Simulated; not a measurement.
# NaCoF3: paramagnetic NMR shifts

Wanted: contact shifts and dipolar anisotropies of 23Na and 19F in paramagnetic NaCoF3 at 330 K.

Method: DFT, PBEsol+U, plane-wave PAW, default files (PAW set soft_2), collinear spin, scalar-relativistic.

## Step 1: The starting structure

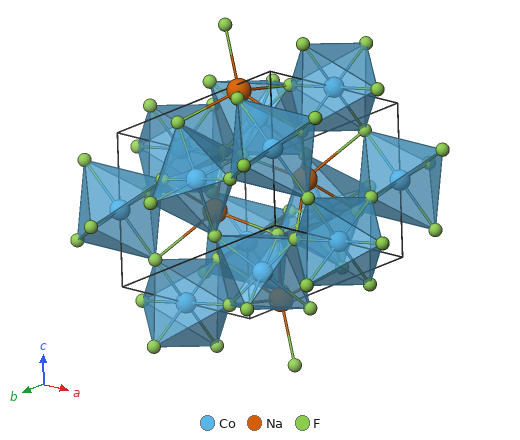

The starting structure, seen from a free direction (cobalt blue, sodium orange, fluorine green). Some periodic images of atoms are drawn too.

The cell is an entry of the Crystallography Open Database; it need not be the form that is stable at ambient conditions. The atoms were relaxed beforehand at this level of theory at fixed cell, with all moments parallel.

## Step 2: The ferromagnetic state

With all Co moments parallel, the spin density at each nucleus is that of the fully magnetised paramagnet. A Hubbard U holds the open shell closer to the ion than the plain functional does, which changes how much spin reaches the ligands.

input.yaml reads:

```yaml
crystal:
  lattice:
    - [5.606, 0.0, 0.0]
    - [0.0, 7.786, 0.0]
    - [0.0, 0.0, 5.422]
  atoms:
    - { symbol: Co, position: [0.5, 0.5, 0.0], spin: 3.0 }
    - { symbol: Co, position: [0.5, 0.0, 0.0], spin: 3.0 }
    - { symbol: Co, position: [0.0, 0.5, 0.5], spin: 3.0 }
    - { symbol: Co, position: [0.0, 0.0, 0.5], spin: 3.0 }
    - { symbol: Na, position: [0.553748569, 0.25, 0.5140407348] }
    - { symbol: Na, position: [0.446251431, 0.75, 0.4859592652] }
    - { symbol: Na, position: [0.946251431, 0.75, 0.0140407348] }
    - { symbol: Na, position: [0.053748569, 0.25, 0.9859592652] }
    - { symbol: F, position: [0.1991766754, 0.5549744261, 0.1954005675] }
    - { symbol: F, position: [0.8008233246, 0.0549744261, 0.8045994325] }
    - { symbol: F, position: [0.3008233246, 0.4450255739, 0.6954005675] }
    - { symbol: F, position: [0.6991766754, 0.9450255739, 0.3045994325] }
    - { symbol: F, position: [0.8008233246, 0.4450255739, 0.8045994325] }
    - { symbol: F, position: [0.1991766754, 0.9450255739, 0.1954005675] }
    - { symbol: F, position: [0.6991766754, 0.5549744261, 0.3045994325] }
    - { symbol: F, position: [0.3008233246, 0.0549744261, 0.6954005675] }
    - { symbol: F, position: [0.9619161382, 0.25, 0.3944860907] }
    - { symbol: F, position: [0.0380838618, 0.75, 0.6055139093] }
    - { symbol: F, position: [0.5380838618, 0.75, 0.8944860907] }
    - { symbol: F, position: [0.4619161382, 0.25, 0.1055139093] }
magnetization:
  spin_polarized: true
kpoints:
  mp_grid: { grid: [4, 3, 4] }
scf:
  lower_state_search: "off"
  occupations: { method: fermi_dirac, width: 0.02 }
hamiltonian:
  xc: pbesol
  hubbard: [{ species: Co, l: d, u_eff: 3.3 }]
output:
  efg:
    contact_densities: true
    quadrupole_moments_barn: { Co: 0.42, Na: 0.104 }
  forces: false
  write_density: true
  write_potential: true
  elf: true
  volumetric_format: npy
```

The run is started by

```bash
$ dft run input.yaml --threads 4 --pin off --max-ram 16384MiB --backend cpu --events-out ev --progress --plain --runs-dir out
```

Numbers of over 12 decimals in the logs are rounded to 6 here.

Log:

```text
[a pick of lines, long numbers rounded; other set-up, energy and force rows are left out]
Functional definition: PBEsol
Crystal: 20 atoms, lattice volume = 236.661 Å³
Basis set: ecut = 420 eV, 4611 PW (Γ)
Symmetry: 8 space group operations
Magnetic group: BNS 62.441 (UNI 539), of the structure as read, at distance tolerance 6.2e-5 Å
k-points: 18 of 48
Functional: x = pbesol(κ = 0.804, μ = 0.123457), c = pbesol(β = 0.046)
SCF iter   1: F=—  HF=-35971.211566 eV  |F-HF|=—  |Δ(HF+E_count)|=         —  Δρ=4.58e-1 (↑1.66e-1 ↓4.58e-1)  dr2=6.85e2  dr2_m=6.05e1  M=2.850 μB ∫|m|=2.852 μB  β_m=0.30  ethr=3.10e-3  ⟨swp⟩=6.0  Hψ=15928  notcnv=0  defer=13
preconditioner: auto → Kerker (q_TF=auto, 2.626 Å⁻¹)  [metal: Δε(μ)=0.003 eV  Ē_g=18.419 eV  σ=0.020 eV  W_gap=0.04  n_scr=66 (ndim 8)  ℏωp=29.4 eV  f_vac=0.016  D(μ)=51.68/eV (n_scr^D=1014)]
SCF iter   2: F=—  HF=-35885.014690 eV  |F-HF|=—  |Δ(HF+E_count)|=    8.62e1  Δρ=6.91e-2 (↑6.55e-2 ↓6.91e-2)  dr2=1.39e1  dr2_m=6.03e-1  M=12.000 μB ∫|m|=12.017 μB  β_m=0.30  ethr=3.10e-3  ⟨swp⟩=4.0  Hψ=10461  notcnv=0  defer=549
SCF iter   3: F=—  HF=-35881.620075 eV  |F-HF|=—  |Δ(HF+E_count)|=    3.39e0  Δρ=4.40e-2 (↑3.42e-2 ↓4.40e-2)  dr2=5.52e0  dr2_m=5.10e-1  M=12.000 μB ∫|m|=12.020 μB  β_m=0.30  ethr=3.10e-3  ⟨swp⟩=2.5  Hψ=8825  notcnv=0  defer=611
SCF iter   4: F=—  HF=-35882.815594 eV  |F-HF|=—  |Δ(HF+E_count)|=    1.20e0  Δρ=2.21e-2 (↑2.10e-2 ↓2.21e-2)  dr2=1.63e0  dr2_m=5.15e-1  M=12.000 μB ∫|m|=12.028 μB  β_m=0.30  ethr=2.94e-3  ⟨swp⟩=2.6  Hψ=8491  notcnv=0  defer=613
SCF iter   5: F=—  HF=-35883.475851 eV  |F-HF|=—  |Δ(HF+E_count)|=   6.60e-1  Δρ=3.25e-2 (↑9.65e-3 ↓3.25e-2)  dr2=8.94e-1  dr2_m=7.71e-1  M=12.000 μB ∫|m|=12.059 μB  β_m=0.65  ethr=8.67e-4  ⟨swp⟩=2.5  Hψ=8365  notcnv=0  defer=613
SCF iter   6: F=—  HF=-35885.971078 eV  |F-HF|=—  |Δ(HF+E_count)|=    2.50e0  Δρ=2.03e-2 (↑7.06e-3 ↓2.03e-2)  dr2=8.47e-1  dr2_m=1.79e-1  M=12.000 μB ∫|m|=12.079 μB  β_m=0.82  ethr=4.76e-4  ⟨swp⟩=2.5  Hψ=8011  notcnv=0  defer=595
SCF iter   7: F=—  HF=-35886.460944 eV  |F-HF|=—  |Δ(HF+E_count)|=   4.90e-1  Δρ=8.38e-3 (↑2.80e-3 ↓8.38e-3)  dr2=1.47e-1  dr2_m=3.90e-2  M=12.000 μB ∫|m|=12.075 μB  β_m=0.89  ethr=4.51e-4  ⟨swp⟩=2.4  Hψ=6378  notcnv=0  defer=595
SCF iter   8: F=—  HF=-35886.624076 eV  |F-HF|=—  |Δ(HF+E_count)|=   1.63e-1  Δρ=2.85e-3 (↑1.21e-3 ↓2.85e-3)  dr2=3.42e-2  dr2_m=3.65e-3  M=12.000 μB ∫|m|=12.073 μB  β_m=0.94  ethr=7.83e-5  ⟨swp⟩=2.9  Hψ=7384  notcnv=0  defer=595
SCF iter   9: F=—  HF=-35886.657667 eV  |F-HF|=—  |Δ(HF+E_count)|=   3.36e-2  Δρ=2.15e-3 (↑9.19e-4 ↓2.15e-3)  dr2=8.62e-3  dr2_m=2.06e-3  M=12.000 μB ∫|m|=12.072 μB  β_m=0.97  ethr=1.82e-5  ⟨swp⟩=3.0  Hψ=7588  notcnv=0  defer=595
SCF iter  10: F=—  HF=-35886.669785 eV  |F-HF|=—  |Δ(HF+E_count)|=   1.21e-2  Δρ=2.72e-3 (↑9.27e-4 ↓2.72e-3)  dr2=8.12e-3  dr2_m=3.47e-3  M=12.000 μB ∫|m|=12.073 μB  β_m=0.99  ethr=4.59e-6  ⟨swp⟩=2.1  Hψ=8026  notcnv=0  defer=595
[...]
SCF iter  25: F=—  HF=-35886.729065 eV  |F-HF|=—  |Δ(HF+E_count)|=   3.46e-4  Δρ=1.19e-4 (↑1.25e-5 ↓1.19e-4)  dr2=9.36e-6  dr2_m=7.05e-6  M=12.000 μB ∫|m|=12.074 μB  β_m=0.21  ethr=6.59e-9  ⟨swp⟩=2.3  Hψ=7183  notcnv=0  defer=592
SCF iter  26: F=—  HF=-35886.729381 eV  |F-HF|=—  |Δ(HF+E_count)|=   3.16e-4  Δρ=1.01e-4 (↑1.66e-5 ↓1.01e-4)  dr2=7.61e-6  dr2_m=5.13e-6  M=12.000 μB ∫|m|=12.074 μB  β_m=0.53  ethr=4.98e-9  ⟨swp⟩=2.5  Hψ=7178  notcnv=0  defer=592
SCF iter  27: F=—  HF=-35886.729939 eV  |F-HF|=—  |Δ(HF+E_count)|=   5.58e-4  Δρ=1.03e-4 (↑1.61e-5 ↓1.03e-4)  dr2=1.20e-5  dr2_m=5.50e-6  M=12.000 μB ∫|m|=12.074 μB  β_m=1.00  ethr=4.05e-9  ⟨swp⟩=3.1  Hψ=10503  notcnv=0  defer=592
SCF iter  28: F=—  HF=-35886.730063 eV  |F-HF|=—  |Δ(HF+E_count)|=   1.24e-4  Δρ=1.33e-4 (↑4.13e-5 ↓1.33e-4)  dr2=1.69e-5  dr2_m=8.47e-6  M=12.000 μB ∫|m|=12.074 μB  β_m=1.00  ethr=4.05e-9  ⟨swp⟩=3.1  Hψ=10489  notcnv=0  defer=592
SCF iter  29: F=—  HF=-35886.730091 eV  |F-HF|=—  |Δ(HF+E_count)|=   2.81e-5  Δρ=8.53e-5 (↑5.86e-5 ↓8.53e-5)  dr2=1.75e-5  dr2_m=2.05e-6  M=12.000 μB ∫|m|=12.074 μB  β_m=0.82  ethr=4.05e-9  ⟨swp⟩=2.4  Hψ=7142  notcnv=0  defer=592
SCF iter  30: F=—  HF=-35886.730094 eV  |F-HF|=—  |Δ(HF+E_count)|=   2.14e-6  Δρ=2.12e-5 (↑3.71e-6 ↓2.12e-5)  dr2=3.55e-7  dr2_m=2.35e-7  M=12.000 μB ∫|m|=12.074 μB  β_m=0.91  ethr=4.05e-9  ⟨swp⟩=2.0  Hψ=7182  notcnv=0  defer=592
SCF iter  31: F=—  HF=-35886.730096 eV  |F-HF|=—  |Δ(HF+E_count)|=   2.11e-6  Δρ=1.57e-5 (↑5.43e-6 ↓1.57e-5)  dr2=2.91e-7  dr2_m=1.14e-7  M=12.000 μB ∫|m|=12.074 μB  β_m=0.96  ethr=1.89e-10  ⟨swp⟩=2.3  Hψ=7187  notcnv=0  defer=592
SCF iter  32: F=—  HF=-35886.730099 eV  |F-HF|=—  |Δ(HF+E_count)|=   3.65e-6  Δρ=1.22e-5 (↑7.26e-6 ↓1.22e-5)  dr2=3.46e-7  dr2_m=5.02e-8  M=12.000 μB ∫|m|=12.074 μB  β_m=0.98  ethr=1.55e-10  ⟨swp⟩=2.2  Hψ=7135  notcnv=0  defer=592
SCF iter  33: F=—  HF=-35886.730102 eV  |F-HF|=—  |Δ(HF+E_count)|=   2.42e-6  Δρ=7.82e-6 (↑3.67e-6 ↓7.82e-6)  dr2=1.49e-7  dr2_m=2.49e-8  M=12.000 μB ∫|m|=12.074 μB  β_m=0.99  ethr=1.55e-10  ⟨swp⟩=2.3  Hψ=7156  notcnv=0  defer=592
[...]
electrostatic potential = -3379.562014 V   contact ρ = 114418.241003 e/Å³   contact ρ_s (e/Å³): all electrons -2.988756, valence +4.248505
  atom   2  Co V_zz =   +11.739996   η = 0.1510   by run symmetry: allowed   C_q = +119.2262 MHz
            electrostatic potential = -3379.562014 V   contact ρ = 114418.241003 e/Å³   contact ρ_s (e/Å³): all electrons -2.988756, valence +4.248505
  atom   3  Co V_zz =   +11.739996   η = 0.1510   by run symmetry: allowed   C_q = +119.2262 MHz
            electrostatic potential = -3379.562014 V   contact ρ = 114418.241003 e/Å³   contact ρ_s (e/Å³): all electrons -2.988756, valence +4.248505
  atom   4  Co V_zz =   +11.739996   η = 0.1510   by run symmetry: allowed   C_q = +119.2262 MHz
            electrostatic potential = -3379.562014 V   contact ρ = 114418.241003 e/Å³   contact ρ_s (e/Å³): all electrons -2.988756, valence +4.248505
  atom   5  Na V_zz =    -0.564969   η = 0.2425   by run symmetry: allowed   C_q = -1.4207 MHz
            electrostatic potential = -978.310610 V   contact ρ = 5875.679276 e/Å³   contact ρ_s (e/Å³): all electrons -0.000309, valence -0.000156
  atom   6  Na V_zz =    -0.564969   η = 0.2425   by run symmetry: allowed   C_q = -1.4207 MHz
            electrostatic potential = -978.310610 V   contact ρ = 5875.679276 e/Å³   contact ρ_s (e/Å³): all electrons -0.000309, valence -0.000156
  atom   7  Na V_zz =    -0.564969   η = 0.2425   by run symmetry: allowed   C_q = -1.4207 MHz
            electrostatic potential = -978.310610 V   contact ρ = 5875.679276 e/Å³   contact ρ_s (e/Å³): all electrons -0.000309, valence -0.000156
  atom   8  Na V_zz =    -0.564969   η = 0.2425   by run symmetry: allowed   C_q = -1.4207 MHz
            electrostatic potential = -978.310610 V   contact ρ = 5875.679276 e/Å³   contact ρ_s (e/Å³): all electrons -0.000309, valence -0.000156
  atom   9  F  V_zz =    +8.119925   η = 0.0432   by run symmetry: allowed
            electrostatic potential = -736.286595 V   contact ρ = 3108.997589 e/Å³   contact ρ_s (e/Å³): all electrons +0.788194, valence +0.950311
  atom  10  F  V_zz =    +8.119925   η = 0.0432   by run symmetry: allowed
            electrostatic potential = -736.286595 V   contact ρ = 3108.997589 e/Å³   contact ρ_s (e/Å³): all electrons +0.788194, valence +0.950311
  atom  11  F  V_zz =    +8.119925   η = 0.0432   by run symmetry: allowed
            electrostatic potential = -736.286595 V   contact ρ = 3108.997589 e/Å³   contact ρ_s (e/Å³): all electrons +0.788194, valence +0.950311
  atom  12  F  V_zz =    +8.119925   η = 0.0432   by run symmetry: allowed
            electrostatic potential = -736.286595 V   contact ρ = 3108.997589 e/Å³   contact ρ_s (e/Å³): all electrons +0.788194, valence +0.950311
  atom  13  F  V_zz =    +8.119925   η = 0.0432   by run symmetry: allowed
            electrostatic potential = -736.286595 V   contact ρ = 3108.997589 e/Å³   contact ρ_s (e/Å³): all electrons +0.788194, valence +0.950311
  atom  14  F  V_zz =    +8.119925   η = 0.0432   by run symmetry: allowed
            electrostatic potential = -736.286595 V   contact ρ = 3108.997589 e/Å³   contact ρ_s (e/Å³): all electrons +0.788194, valence +0.950311
  atom  15  F  V_zz =    +8.119925   η = 0.0432   by run symmetry: allowed
            electrostatic potential = -736.286595 V   contact ρ = 3108.997589 e/Å³   contact ρ_s (e/Å³): all electrons +0.788194, valence +0.950311
  atom  16  F  V_zz =    +8.119925   η = 0.0432   by run symmetry: allowed
            electrostatic potential = -736.286595 V   contact ρ = 3108.997589 e/Å³   contact ρ_s (e/Å³): all electrons +0.788194, valence +0.950311
  atom  17  F  V_zz =    +7.919173   η = 0.0546   by run symmetry: allowed
            electrostatic potential = -736.259577 V   contact ρ = 3108.964262 e/Å³   contact ρ_s (e/Å³): all electrons +0.766592, valence +0.929636
  atom  18  F  V_zz =    +7.919173   η = 0.0546   by run symmetry: allowed
            electrostatic potential = -736.259577 V   contact ρ = 3108.964262 e/Å³   contact ρ_s (e/Å³): all electrons +0.766592, valence +0.929636
  atom  19  F  V_zz =    +7.919173   η = 0.0546   by run symmetry: allowed
            electrostatic potential = -736.259577 V   contact ρ = 3108.964262 e/Å³   contact ρ_s (e/Å³): all electrons +0.766592, valence +0.929636
  atom  20  F  V_zz =    +7.919173   η = 0.0546   by run symmetry: allowed
            electrostatic potential = -736.259577 V   contact ρ = 3108.964262 e/Å³   contact ρ_s (e/Å³): all electrons +0.766592, valence +0.929636
--- Band table (eV; the first three rows and the last of 36) ---
  k-point 0 ↑: bands = ["-90.3439", "-90.3439", "-90.3438", "-90.3437", "-54.3278", "-54.3274", "-54.3272", "-54.3268", "-53.5060", "-53.5058", "-53.5054", "-53.5052", "-53.4463", "-53.4462", "-53.4453", "-53.4452", "-44.0268", "-44.0264", "-44.0261", "-44.0254", "-17.4080", "-17.2854", "-17.1024", "-17.0982", "-17.0740", "-17.0112", "-16.9151", "-16.8905", "-16.8804", "-16.8691", "-16.8426", "-16.8057", "-16.1218",  [...]
  k-point 1 ↑: bands = ["-90.3438", "-90.3438", "-90.3438", "-90.3438", "-54.3277", "-54.3273", "-54.3273", "-54.3269", "-53.5060", "-53.5059", "-53.5053", "-53.5052", "-53.4461", "-53.4460", "-53.4455", "-53.4454", "-44.0267", "-44.0264", "-44.0261", "-44.0256", "-17.3840", "-17.2332", "-17.2112", "-17.0764", "-17.0291", "-16.9787", "-16.9588", "-16.9528", "-16.8839", "-16.8786", "-16.8214", "-16.8069", "-16.1161",  [...]
  k-point 2 ↑: bands = ["-90.3438", "-90.3438", "-90.3438", "-90.3438", "-54.3275", "-54.3275", "-54.3271", "-54.3271", "-53.5059", "-53.5059", "-53.5053", "-53.5053", "-53.4458", "-53.4458", "-53.4457", "-53.4457", "-44.0264", "-44.0264", "-44.0260", "-44.0260", "-17.3148", "-17.3148", "-17.1023", "-17.1023", "-17.0564", "-17.0564", "-16.9238", "-16.9238", "-16.9152", "-16.9152", "-16.8109", "-16.8109", "-16.1105",  [...]
  k-point 17 ↓: bands = ["-87.0572", "-87.0572", "-87.0572", "-87.0572", "-50.7726", "-50.7726", "-50.7723", "-50.7723", "-50.4402", "-50.4402", "-50.4398", "-50.4398", "-50.4127", "-50.4127", "-50.4126", "-50.4126", "-44.0261", "-44.0261", "-44.0259", "-44.0259", "-17.1700", "-17.1700", "-17.0537", "-17.0537", "-16.8528", "-16.8528", "-16.8314", "-16.8314", "-16.7147", "-16.7147", "-16.6578", "-16.6578", "-16.1004", [...]
Occupation matrices written to <dir>
[key lines of the parts left out:]
SCF converged after 34 iterations
Magnetization: 12.0000 μB (100.0000 up, 88.0000 down)
Free energy (F): -35886.730103 eV
Fermi energy:    6.429935 eV
```

The job ended after 31 s (4 threads of AMD EPYC 9R14 (Zen 4), shared host; peak memory 1.5 GiB; 1.9 min of CPU time).

The cell holds 12.00 μB on 4 Co, so S = 1.50. The contact field is B = (2μ₀/3) μB ρ_s, 7.769 T for 1 e/Å³, and A_iso = γB/(2πS) sums over all ions. The valence part leaves out the polarisation of the shells that the files keep in the core (H has none; for Li and Na most or all inner electrons count as valence):

| site | atom | atoms in cell | links to Co | field (T) | valence part (T) | A_iso (MHz) |
| --- | --- | --- | --- | --- | --- | --- |
| Na | 5 | 4 | 8 Co through links of 81 to 90° (8), 91 to 98° (4), 104° (2) and 115° (2) | -0.00240 | -0.00121 | -0.0180 |
| F(1) | 9 | 8 | bonded to 2 Co at 2.04 Å | 6.12 | 7.38 | 164 |
| F(2) | 17 | 4 | bonded to 2 Co at 2.04 Å | 5.96 | 7.22 | 159 |

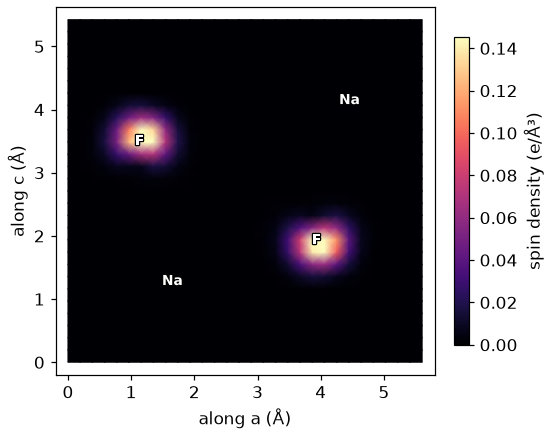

Spin density in the ac plane at fractional y = 0.250, with atoms of Na and F within 0.2 Å of it. The map starts off the cell's origin, so that atoms lie inside it.

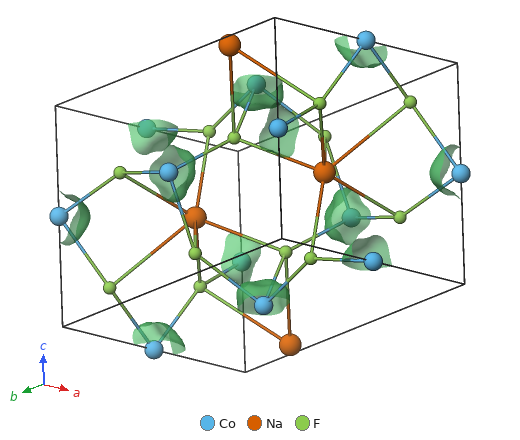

Surface of spin density = 0.56 e/Å³, which holds about 70 % of the integral of its size.

(Continued in part 2 of 2.)

[Logs are printed without paths, hosts, clocks, repeated set-up lines and the standing remarks that a program may print on its own settings, such as how far it seeks lower states.]

[Hosts, paths, dates, database ids (printed as entryN), source tags and the programs' standing remarks are cut or masked in the printed files.]
